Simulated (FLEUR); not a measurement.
Consider MgO.

The calculation's input:

```
<?xml version="1.0" encoding="UTF-8" standalone="no"?>
<fleurInput fleurInputVersion="0.39">
   <comment>
      MgO                                                                                                 
   </comment>
   <calculationSetup>
      <cutoffs Kmax="4.49" Gmax="13.9" GmaxXC="13.9" numbands="0"/>
      <scfLoop itmax="60" minDistance="0.00001" maxIterBroyd="15" imix="Anderson" alpha="0.05" precondParam="0.0" spinf="2.0"/>
      <coreElectrons ctail="T" frcor="F" kcrel="0" coretail_lmax="0"/>
      <xcFunctional name="PBEs" relativisticCorrections="F"/>
      <magnetism jspins="1"/>
      <soc l_soc="F" theta="0.0" phi="0.0" spav="F"/>
      <expertModes spex="0" secvar="F"/>
      <geometryOptimization l_f="F" forcealpha="1.0" forcemix="BFGS" epsdisp="0.00001" epsforce="0.00001"/>
      <ldaU l_linMix="F" mixParam="0.05" spinf="1.0"/>
   </calculationSetup>
   <cell>
      <bzIntegration valenceElectrons="32.0" mode="gauss" fermiSmearingEnergy="0.00183747">
         <kPointListSelection listName="default-1"/>
         <!-- k-points included here -->
         <xi:include xmlns:xi="http://www.w3.org/2001/XInclude" href="kpts.xml"> </xi:include>
      </bzIntegration>
      <!-- symmetry operations included here -->
      <xi:include xmlns:xi="http://www.w3.org/2001/XInclude" href="sym.xml"> </xi:include>
      <bulkLattice scale="1.0">
         <bravaisMatrix>
            <row-1>    6.2508114830009571     0.0000000000000000     0.0000000000000000</row-1>
            <row-2>   -3.1254057415949648     5.4133615385149891     0.0000000000000000</row-2>
            <row-3>    0.0000000000000000     0.0000000000000000     9.4162816675894767</row-3>
         </bravaisMatrix>
      </bulkLattice>
   </cell>
   <atomSpecies>
      <species name="Magnesium (Mg)" element="Mg" atomicNumber="12">
         <mtSphere radius="1.85" gridPoints="613" logIncrement="0.018"/>
         <atomicCutoffs lmax="8" lnonsphr="6"/>
         <electronConfig flipSpins="F">
            <coreConfig>(1s1/2)</coreConfig>
            <valenceConfig>(2s1/2) (2p1/2) (2p3/2) (3s1/2)</valenceConfig>
         </electronConfig>
         <energyParameters s="3" p="2" d="3" f="4"/>
         <lo type="SCLO" l="0" n="2" eDeriv="0"/>
         <lo type="HELO" l="1" n="3" eDeriv="0"/>
         <lo type="HELO" l="1" n="3" eDeriv="1"/>
         <lo type="SCLO" l="2" n="3" eDeriv="2"/>
         <lo type="SCLO" l="3" n="4" eDeriv="2"/>
      </species>
      <species name="Oxygen (O)" element="O" atomicNumber="8">
         <mtSphere radius="1.6" gridPoints="529" logIncrement="0.02"/>
         <atomicCutoffs lmax="8" lnonsphr="6"/>
         <electronConfig flipSpins="F">
            <coreConfig>(1s1/2)</coreConfig>
            <valenceConfig>(2s1/2) (2p1/2) (2p3/2)</valenceConfig>
            <stateOccupation state="(2p1/2)" spinUp="0.666667" spinDown="0.666667"/>
            <stateOccupation state="(2p3/2)" spinUp="1.333333" spinDown="1.333333"/>
         </electronConfig>
         <energyParameters s="2" p="2" d="3" f="4"/>
         <lo type="SCLO" l="0" n="2" eDeriv="2"/>
         <lo type="SCLO" l="1" n="2" eDeriv="2"/>
         <lo type="SCLO" l="2" n="3" eDeriv="2"/>
      </species>
   </atomSpecies>
   <atomGroups>
      <atomGroup species="Magnesium (Mg)">
         <relPos label="                   1">-1.000/3.000 1.000/3.000 -.4978402600</relPos>
         <relPos label="                   2">1.000/3.000 -1.000/3.000 .0021597400</relPos>
         <force calculate="T" relaxXYZ="TTT"/>
      </atomGroup>
      <atomGroup species="Oxygen (O)">
         <relPos label="                   3">-1.000/3.000 1.000/3.000 -.0975597400</relPos>
         <relPos label="                   4">1.000/3.000 -1.000/3.000 .4024402600</relPos>
         <force calculate="T" relaxXYZ="TTT"/>
      </atomGroup>
   </atomGroups>
   <output dos="F" band="F" slice="F">
      <checks vchk="F" cdinf="F"/>
      <bandDOS minEnergy="-.5*Htr" maxEnergy="0.5*Htr" sigma="0.015" storeEVData="T"/>
      <vacuumDOS vacdos="F" integ="F" star="F" nstars="0" locx1="0.0" locy1="0.0" locx2="0.0" locy2="0.0" nstm="0" tworkf="0.0"/>
      <unfoldingBand unfoldBand="F" supercellX="1" supercellY="1" supercellZ="1"/>
      <plotting iplot="0" polar="F">
         <plot TwoD="T" vec1="  1.0  0.0  0.0" vec2="  0.0  1.0  0.0" vec3="  0.0  0.0  1.0" zero="  0.0  0.0  0.0" file="plot"/>
      </plotting>
      <chargeDensitySlicing numkpt="0" minEigenval="0.0" maxEigenval="0.0" nnne="0" pallst="F"/>
      <specialOutput eonly="F"/>
      <magneticCircularDichroism mcd="F" energyLo="-10.0" energyUp="0.0"/>
   </output>
  <!-- We include the file relax.xml here to enable relaxations (see documentation) -->
  <xi:include xmlns:xi="http://www.w3.org/2001/XInclude" href="relax.xml"> <xi:fallback/> </xi:include>
</fleurInput>
```

Launched as:

```sh
inpgen -f crystal.txt -profile fastHighL; fleur
```

Below, planes, directions and counts refer to the conventional cell (a = 3.31 Å, b = 3.31 Å, c = 4.98 Å, α = 90.00°, β = 90.00°, γ = 120.00°).

Space group P6₃mc; a structure from a database of computed crystals, not necessarily the ambient phase.

Level of theory: FLEUR MaX-R8.1 (patched build s14), Kohn-Sham DFT of a periodic cell, PBEsol, all-electron.

What will maps of the electron density show?

Mg–O (1.99 Å): the density is about 0.43 e/Å³ at the midpoint.

Does the calculation give a band gap?

It is gapped, with a Kohn–Sham gap of 3.3 eV on the k-point mesh (the band edges may lie off the mesh, which would make the gap smaller).

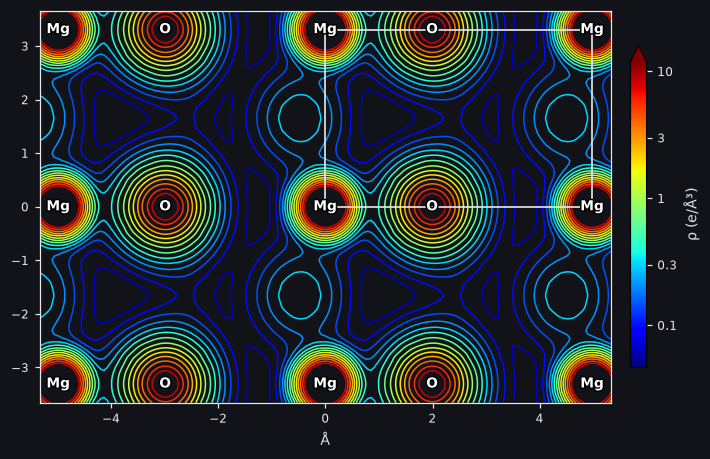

Computed electron density on the (11̄0) plane of the conventional cell. 

The PBEsol single point behind this (4 atoms in its input) needed 1.7 min of wall time on one thread of Intel Xeon at 2.8 GHz (Skylake/Cascade Lake). The host was shared with other jobs.
